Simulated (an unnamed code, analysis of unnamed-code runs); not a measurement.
# V_S (F centre) (+1) in a 128-atom cell of MgS (Fm-3m)

Wanted: the geometry of V_S (F centre) at charge +1 in MgS (Fm-3m), and the states that it brings. We take a cell of 128 host atoms with 1 S taken out.

Main program and level: unnamed code; plane-wave PAW DFT, PBEsol; relaxation and single points of a defect supercell at fixed charge in a uniform background.

### 1. Set-up

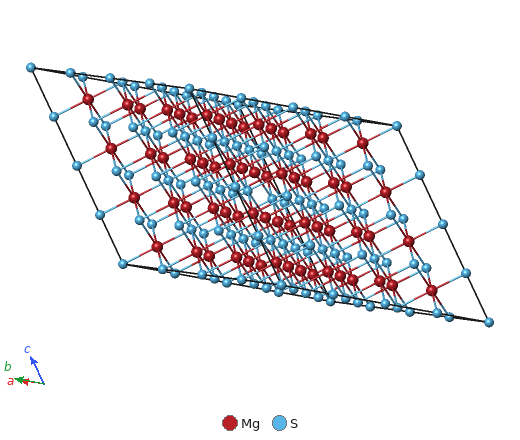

Start, viewed from a free direction; magnesium red, sulfur blue. Bonds to atoms that aren't drawn are left out. Some periodic images of atoms are drawn too.

The cell holds 127 atoms: 64 Mg and 63 S. Its edges and angles: a = 14.657 Å, b = 14.657 Å, c = 14.657 Å, α = 60.0°, β = 60.0°, γ = 60.0°. It derives from MgS (space group Fm-3m). Nearest the centre at fractional (0.375, 0.625, 0.375): Mg60 at 2.59 Å, Mg58 at 2.59 Å, Mg52 at 2.59 Å, Mg84 at 2.59 Å, Mg90 at 2.59 Å, Mg82 at 2.59 Å, S50 at 3.66 Å, S28 at 3.66 Å. The cell carries charge +1.

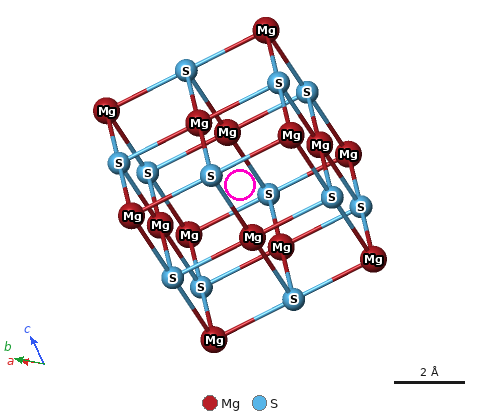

The atoms within 5 Å of the centre. A ring marks the centre wherever it is empty.

The host's dielectric constants go in as inputs: 5.53 for the electrons alone, 14.81 with the ions, from a response run on this crystal (DFPT, PBEsol) at that run's own cell.

The cell's shortest repeat is 14.7 Å.

Spin is on, and the cell's moment is fixed at 1 μB.

### 2. Geometry, PBEsol

Each atom starts 0.05 Å or so off its site in a random direction: a symmetric start keeps its symmetry, and would miss off-centre moves and Jahn–Teller distortions. Forces are taken at the zone centre alone. The cell holds 1 electron fewer than the neutral one, with a uniform background that keeps it neutral on the whole. The electron count is odd, so at least one spin is unpaired; this run locks the moment at 1 μB.

qp1_M1.relax_smeared/input.yaml reads:

```yaml
crystal:
  lattice:
    - [0.0, 2.5909902, 2.5909902]
    - [2.5909902, 0.0, 2.5909902]
    - [2.5909902, 2.5909902, 0.0]
  atoms:
    - { symbol: Mg, position: [0.0, 0.0, 0.0] }
    - { symbol: S, position: [0.5, 0.5, 0.5] }
  supercell: [4, 4, 4]
  defects: [{ vacancy: 51 }]
total_charge: 1
basis:
  ecutwfc: 420
  xc_grid: 2
hamiltonian:
  xc: pbesol
kpoints:
  mp_grid: { grid: [1, 1, 1] }
magnetization:
  spin_polarized: true
  initial_magnetization: 1
  spin_locking: { lock_magnetization: hard }
scf:
  occupations: { method: fermi_dirac, width: 0.01 }
  max_iter: 80
output:
  forces: true
  charged_corrections: { epsilon: 5.53, static_epsilon: 14.81 }
relax:
  f_tol: 0.01
  max_steps: 80
  random_displacement: { amplitude: 0.05, seed: 7 }
checkpoint:
  write: "../qp1_M1.relax_smeared.run"
  compress: false
  write_wavefunctions: true
  write_every: 100000
```

Started as:

```sh
$ dft run input.yaml --threads 4 --pin off --max-ram 18841MiB --backend cpu --events-out ev --progress --plain --runs-dir out
```

Numbers of over 12 decimals in the logs are rounded to 6 here.

Output:

```text
[... repeated set-up lines and file paths are left out, and long positions are rounded to six places ...]
Engine: dft, aarch64-unknown-linux-gnu
Pseudopotentials: kind: paw
Pseudopotential: Mg, paw, valence charge 10, recommended cutoff 420 eV (normal), Mg.paw
Pseudopotential: S, paw, valence charge 6, recommended cutoff 420 eV (normal), S.paw
Functional definition: PBEsol
  exchange = pbesol_x
  correlation = pbesol_c
Crystal: 127 atoms, lattice volume = 2226.421 Å³
Basis set: ecut = 420 eV, 43599 PW (Γ), exchange–correlation on 200×200×200 points (8 copies of the dense FFT grid, shifted against one another)
Bands: 636, of which v1, the nominal top of the filled ones, is band 509 counted from 1 (508 counted from 0)
Symmetry: 1 space group operations
k-points: 1
Non-local potential: Mg, projectors of the file, l = 0: 3, l = 1: 2, l = 2: 1
Non-local potential: S, projectors of the file, l = 0: 2, l = 1: 2, l = 2: 2
PAW form: soft (Blöchl's): semilocal exchange-correlation on the pseudo side does not see the compensation charge
PAW frozen core: Mg, regenerated for the run's functional, and the local potential with it (the file was generated under x = pbe(κ = 0.804, μ = 0.219515), c = pbe(β = 0.066725))
PAW frozen core: S, regenerated for the run's functional, and the local potential with it (the file was generated under x = pbe(κ = 0.804, μ = 0.219515), c = pbe(β = 0.066725))
PAW one-centre angular grid: Mg, 110 points (default); XC on 64 Gauss nodes
PAW one-centre angular grid: S, 110 points (default); XC on 64 Gauss nodes
Initial density: superposition of atomic densities (chi_scale 0.1, normalization cell, long waves kept (reshape's long-wave potential 0.19 eV rms))
Starting moments: Σ|m| = 1 μB on 127 of 127 sites
Initial wavefunctions: pseudopotential atomic-orbital guess
Functional: x = pbesol(κ = 0.804, μ = 0.123457), c = pbesol(β = 0.046)
iter 1 solved again at ethr=1.80e-3 eV; its pass at ethr=3.10e-3 eV (dr2=1.83e1 eV) is discarded
SCF iter   1: F=—  HF=-178311.393020 eV  |F-HF|=—  |Δ(HF+E_count)|=         —  Δρ=1.83e-2 (↑1.72e-2 ↓1.83e-2)  dr2=1.83e1  dr2_m=3.33e-2  M=1.000 μB ∫|m|=1.021 μB  β_m=0.30  ethr=1.80e-3  ⟨swp⟩=14.0  Hψ=9350  notcnv=0  defer=12
preconditioner: auto → Resta (q_TF=auto, 2.394 Å⁻¹)  ε∞=4.0  [insulator: Δε(μ)=1.039 eV  Ē_g=10.205 eV  σ=0.010 eV  W_gap=1.00  n_scr=530 (ndim 8)  ℏωp=17.7 eV  f_vac=0.000  D(μ)=0.00/eV (n_scr^D=0)  ε∞_Penn≈4.0]
spin=Collinear: Resta preconditioning applied to the charge; magnetization (m = ρ↑ − ρ↓) channel mixes plain (no charge-response kernel on spin).
SCF iter   2: F=—  HF=-178309.528022 eV  |F-HF|=—  |Δ(HF+E_count)|=    1.86e0  Δρ=1.28e-2 (↑1.21e-2 ↓1.28e-2)  dr2=9.13e0  dr2_m=1.85e-2  M=1.000 μB ∫|m|=1.022 μB  β_m=0.63  ethr=1.80e-3  ⟨swp⟩=2.0  Hψ=1476  notcnv=0  defer=231
SCF iter   3: F=—  HF=-178309.364083 eV  |F-HF|=—  |Δ(HF+E_count)|=   1.64e-1  Δρ=1.69e-3 (↑1.66e-3 ↓1.69e-3)  dr2=1.98e-1  dr2_m=3.52e-4  M=1.000 μB ∫|m|=1.054 μB  β_m=0.75  ethr=8.98e-4  ⟨swp⟩=3.0  Hψ=1932  notcnv=0  defer=244
SCF iter   4: F=—  HF=-178309.453575 eV  |F-HF|=—  |Δ(HF+E_count)|=   8.95e-2  Δρ=2.93e-4 (↑2.81e-4 ↓2.93e-4)  dr2=4.14e-3  dr2_m=1.14e-5  M=1.000 μB ∫|m|=1.061 μB  β_m=0.87  ethr=1.94e-5  ⟨swp⟩=3.0  Hψ=1630  notcnv=0  defer=244
SCF iter   5: F=—  HF=-178309.456311 eV  |F-HF|=—  |Δ(HF+E_count)|=   2.74e-3  Δρ=4.93e-5 (↑4.83e-5 ↓4.93e-5)  dr2=2.66e-4  dr2_m=1.33e-7  M=1.000 μB ∫|m|=1.059 μB  β_m=0.89  ethr=4.07e-7  ⟨swp⟩=2.0  Hψ=1550  notcnv=0  defer=244
SCF iter   6: F=—  HF=-178309.456330 eV  |F-HF|=—  |Δ(HF+E_count)|=   1.94e-5  Δρ=1.25e-5 (↑1.25e-5 ↓1.25e-5)  dr2=1.61e-5  dr2_m=6.65e-9  M=1.000 μB ∫|m|=1.059 μB  β_m=0.94  ethr=2.62e-8  ⟨swp⟩=2.5  Hψ=2133  notcnv=0  defer=244
SCF iter   7: F=-178309.456336 eV  HF=-178309.456336 eV  |F-HF|=3.14e-7  |Δ(HF+E_count)|=   6.03e-6  Δρ=3.15e-6 (↑2.83e-6 ↓3.15e-6)  dr2=1.28e-6  dr2_m=2.58e-9  M=1.000 μB ∫|m|=1.059 μB  ethr=2.46e-10  ⟨swp⟩=3.5  Hψ=3315  notcnv=0
SCF 1 converged in 7 iterations: F = -178309.456336 eV  dr2 = 1.28e-6
  greatest PAW one-centre occupation: 1.000 electrons in one spin orbital (limit 2), on the Mg atom at site 2 (counted from 0), in its partial waves of l = 0
relax step   1: F+E_penalty+E_count = -178309.45633599 eV  Δ(F+E_penalty+E_count) = +0.000e0 eV  max|allowed force component| = 8.710e-1 eV/Å  Δτ_max = 0.0000 Å  (7 SCF iters, dr2 threshold 2.50e-6 eV, accepted)
[... the SCF cycles and remarks between the steps are left out from here to the last step ...]
relax step   2: F+E_penalty+E_count = -178310.61651406 eV  Δ(F+E_penalty+E_count) = -1.160e0 eV  max|allowed force component| = 2.149e-1 eV/Å  Δτ_max = 0.1977 Å  (5 SCF iters, dr2 threshold 4.74e-5 eV, accepted)
relax step   3: F+E_penalty+E_count = -178310.84199687 eV  Δ(F+E_penalty+E_count) = -2.255e-1 eV  max|allowed force component| = 4.872e-2 eV/Å  Δτ_max = 0.0587 Å  (6 SCF iters, dr2 threshold 2.89e-6 eV, accepted)
relax step   4: F+E_penalty+E_count = -178310.84392496 eV  Δ(F+E_penalty+E_count) = -1.928e-3 eV  max|allowed force component| = 1.375e-3 eV/Å  Δτ_max = 0.0124 Å  (5 SCF iters, dr2 threshold 1.48e-7 eV, accepted)
iter 1 solved again at ethr=4.11e-12 eV; its pass at ethr=3.10e-3 eV (dr2=4.18e-8 eV) is discarded
SCF iter   1: F=—  HF=-178310.843925 eV  |F-HF|=—  |Δ(HF+E_count)|=         —  Δρ=5.17e-7 (↑4.43e-7 ↓5.17e-7)  dr2=4.18e-8  dr2_m=1.95e-10  M=1.000 μB ∫|m|=1.061 μB  β_m=0.30  ethr=4.11e-12  ⟨swp⟩=1.0  Hψ=3532  notcnv=0  defer=244
SCF iter   2: F=-178310.843925 eV  HF=-178310.843925 eV  |F-HF|=2.97e-9  |Δ(HF+E_count)|=   1.46e-9  Δρ=4.02e-7 (↑3.37e-7 ↓4.02e-7)  dr2=2.56e-8  dr2_m=1.33e-10  M=1.000 μB ∫|m|=1.061 μB  ethr=4.11e-12  ⟨swp⟩=2.5  Hψ=2261  notcnv=0
SCF 5 converged in 2 iterations: F = -178310.843925 eV  dr2 = 2.56e-8
relax step   5: F+E_penalty+E_count = -178310.84392496 eV  Δ(F+E_penalty+E_count) = -5.064e-9 eV  max|allowed force component| = 1.374e-3 eV/Å  Δτ_max = 0.0000 Å  (2 SCF iters, accepted)
NSCF: frozen V_eff on 1 k-points
the band table was solved once a step of the walk had ended and its energy, with any forces and stress, was formed, with the checks that follow a solve (5010 applications of the Hamiltonian). They found nothing against the state; [...]
SCF converged after 2 iterations
Magnetization: 1.0000 μB (509.0000 up, 508.0000 down)
Absolute magnetization: 1.0610 μB (∫|ρ↑−ρ↓|, with the PAW one-centre terms)
Spin contamination: 0.0030 ħ² per cell (⟨S²⟩ above its minimum at these occupations)
Per-site moments (μB) at R_I (Å): [(1.4221790582584425e-5, 1.062799), (8.663729903938161e-5, 1.065356), (0.00144796, 1.065214), [... 124 left out ...]
Free energy (F): -178310.843925 eV
Harris-Foulkes:  -178310.843925 eV  (|F-HF|=2.97e-9)
Internal energy: -178310.843925 eV  (E = F + TS)
E sigma→0 (E₀):  -178310.843925 eV
Fermi energy:    8.137317 (↑ 8.436809, ↓ 7.479776) eV
--- Per-component energies (eV) ---
  E_band       = -21121.473854
  E_kinetic    = 11744.385600
  E_local      = -106817.904841  (includes V_loc(G=0)·N_el)
  E_nonlocal   = 7920.223437
  E_hartree    = 38052.777008
  E_xc         = -7987.674175
  E_vxc        = -8013.295438  (∫ρ·V_xc dr)
  E_paw        = -54820.482768  (= ΣΔE_a)
  E_vpaw       = -2060.440472  (= ΣTr[D̂ρ^β])
  E_aug_tail   = -0.000159  (compensation charges beyond the density's cutoff)
  E_ewald      = -66409.838018
  E_core_change = 7.669991  (= ΣΔE_core)
  E_smearing   = -0.000000  (= −TS)
  E_closure    = -0.000000  (closes the sum)
  E_deformation_potential = 13.558338  (in the stress; not in F)
  Σ components = -178310.843925   (vs F -178310.843925, Δ=0.00e0)
--- Forces (eV/Å), atoms counted from 1 ---
  atom   1  Mg    -0.00069100     0.00037302     0.00027942
  atom   2  S      0.00007498    -0.00000394     0.00026725
  [... 19 atoms left out ...]
  atom  22  S     -0.00029056     0.00003097     0.00025871
  [... 23 atoms left out ...]
  atom  46  S      0.00050545    -0.00012046     0.00039605
  [... 5 atoms left out ...]
  atom  52  Mg    -0.00018413     0.00013211    -0.00062656
  [... 4 atoms left out ...]
  atom  57  S      0.00020660    -0.00018794     0.00049956
  atom  58  Mg     0.00016524     0.00010082    -0.00023642
  atom  59  S      0.00022797     0.00000077     0.00026010
  atom  60  Mg    -0.00024701     0.00000647    -0.00000626
  [... 21 atoms left out ...]
  atom  82  Mg     0.00068432     0.00019336     0.00045406
  [... 1 atom left out ...]
  atom  84  Mg    -0.00073009    -0.00076098     0.00046605
  [... 5 atoms left out ...]
  atom  90  Mg    -0.00028085     0.00003223    -0.00137416
  [... 37 atoms left out ...]
  max |Σ_I F_I| component: 4.90e-5 eV/Å
--- Charged-cell corrections in eV (Makov–Payne, q = +1.000 e, ε = 14.810) ---
  F (periodic)     = -178310.843925  (uncorrected; the corrections below are reported, never added to it)
  E_corr1          = +0.107532  (monopole, q²α_M/2εL)
  F Makov-Payne    = -178310.736393  (F + E_corr1; no measured alignment; for a localised charge, not one spread in a band: unchecked)
  no potential alignment in this run, which stands beside a crystal: run the host's input off dft write-host-input, and read the two finished runs by dft place-levels (neither reads a slab, a wire or a sheet, whose cell leaves a vacuum)
--- Band table (eV) ---
  k-point 0 ↑: bands = ["-68.0363", "-68.0362", "-68.0360", "-68.0358", [... 628 left out ...] "14.1157", "14.1158", "14.1369", "14.1370"]
  k-point 0 ↓: bands = ["-68.0304", "-68.0303", "-68.0301", "-68.0299", [... 628 left out ...] "14.1187", "14.1187", "14.1395", "14.1395"]
--- Relaxed structure (5 steps of the walk, 5 accepted, 0 SCFs on fresh bases) ---
  F+E_penalty+E_count = -178310.84392496 eV   max|allowed force component| = 1.374e-3 eV/Å
  atoms:
    - { symbol: Mg, position: [-0.000724, 0.000773, -0.000644] }
    - { symbol: S, position: [0.125098, 0.124604, 0.125171] }
    [... 19 atoms left out ...]
    - { symbol: S, position: [0.128013, 0.625102, 0.621953] }
    [... 23 atoms left out ...]
    - { symbol: S, position: [0.374951, 0.378161, 0.621949] }
    [... 5 atoms left out ...]
    - { symbol: Mg, position: [0.244685, 0.494841, 0.505274] }
    [... 4 atoms left out ...]
    - { symbol: S, position: [0.374954, 0.872018, 0.128088] }
    - { symbol: Mg, position: [0.244677, 0.755380, 0.244726] }
    - { symbol: S, position: [0.374955, 0.872021, 0.375015] }
    - { symbol: Mg, position: [0.244668, 0.755383, 0.505295] }
    [... 21 atoms left out ...]
    - { symbol: Mg, position: [0.505229, 0.494808, 0.244732] }
    [... 1 atom left out ...]
    - { symbol: Mg, position: [0.505229, 0.494813, 0.505314] }
    [... 5 atoms left out ...]
    - { symbol: Mg, position: [0.505255, 0.755406, 0.244710] }
    [... 37 atoms left out ...]
```

Wall time 5.9 min (4 threads of Arm Neoverse V1, shared host); peak memory 7.4 GiB.

Relaxation path:

```tsv
step	energy less that of the first step (eV)	largest force component (eV/Å)
1	0.0000	0.8710
2	-1.1602	0.2149
3	-1.3857	0.0487
4	-1.3876	0.0014
5	-1.3876	0.0014
```

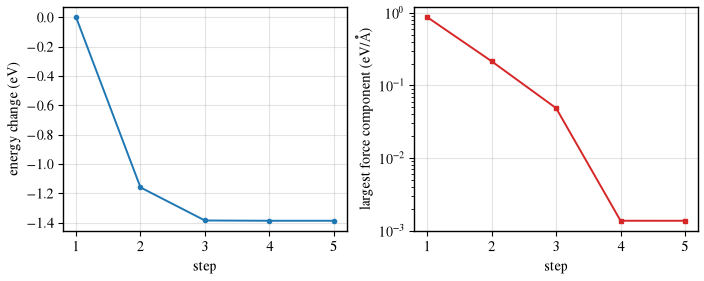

Energy and largest force along the relaxation.

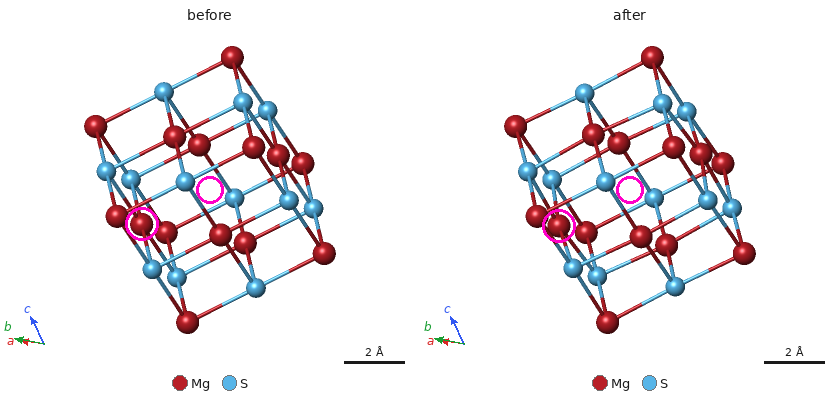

Before and after: the atoms that start within 5 Å of the centre. Mg90, which moves most, is ringed if it is among them. A ring with no atom in it marks the empty centre.

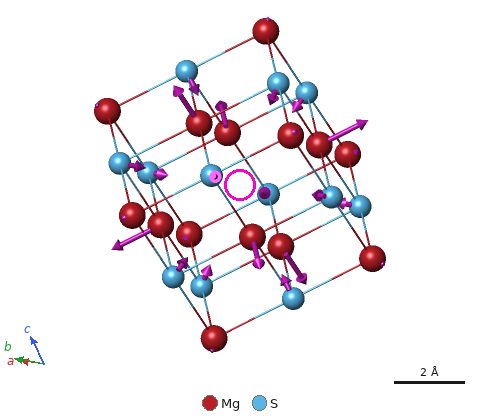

Displacements in the relaxation from the typed sites near the centre, exaggerated; the longest in the cell stands for 0.11 Å. A ring marks the centre wherever it is empty.

The atoms that moved most (Å, from the sites as typed, ahead of the random displacement):

```tsv
atom	dx	dy	dz	length
Mg90	0.000	0.000	0.110	0.110
Mg84	0.000	0.110	0.000	0.110
Mg82	-0.110	0.000	0.000	0.110
Mg60	0.109	0.000	0.000	0.109
Mg58	0.000	-0.109	0.000	0.109
Mg52	0.000	0.000	-0.109	0.109
S81	0.032	0.000	-0.032	0.045
S75	0.032	-0.032	0.000	0.045
```

The largest force component ends at 0.0014 eV/Å, within the tolerance of 0.01 eV/Å. The energy fell by 1.39 eV, counted from the randomly displaced start.

The atoms nearest to the centre after the run:

```tsv
atom	distance (Å)
Mg82	2.699
Mg52	2.700
Mg84	2.700
Mg58	2.701
Mg90	2.701
Mg60	2.702
S75	3.618
S44	3.618
S81	3.619
S50	3.619
S46	3.619
S20	3.619
S83	3.619
S57	3.620
S22	3.620
S53	3.620
```

(Continued in part 2 of 2.)

[Logs are printed without paths, hosts, clocks, repeated set-up lines and the standing remarks that a program may print on its own settings, such as how far it seeks lower states.]

[Hosts, paths, dates, database ids (printed as entryN), source tags and the programs' standing remarks are cut or masked in the printed files.]

[A defect's name tells the site on which it was built; relaxed atoms can leave that site.]

[For some hosts the program warned that the k-mesh of the response run may be too coarse for force constants and the static dielectric constant; such warnings are not shown here.]
